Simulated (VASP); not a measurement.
# Bands of TiSi₂ along high-symmetry lines, by element

TiSi₂, orthorhombic, space group Cmcm (No. 63), a = 3.433 Å, b = 13.148 Å and c = 3.467 Å. Computed with PBEsol in VASP (9 × 9 × 9 k-points). The size of the dots shows how much of each state lies on each element, as shares of the weight projected on atoms.

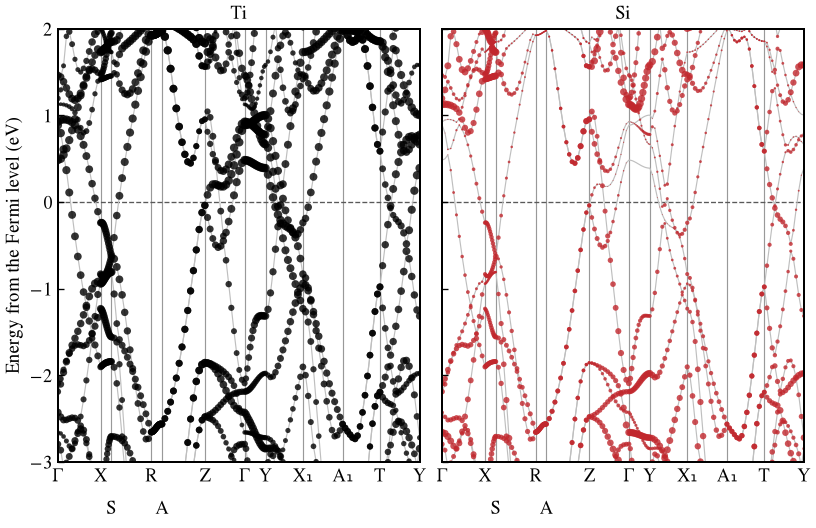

Within 0.3 eV of the Fermi level the states on these lines have 83 % of their weight on Ti and 17 % on Si. The run says nothing on whether this crystal structure is the stable one.

The run (VASP, SCF and bands, PBEsol, TiSi2, 6 atoms, k-mesh 9×9×9, cutoff 400 eV) took 4.5 min on 4 MPI ranks of AMD EPYC 7R43 (Zen 3), shared host.
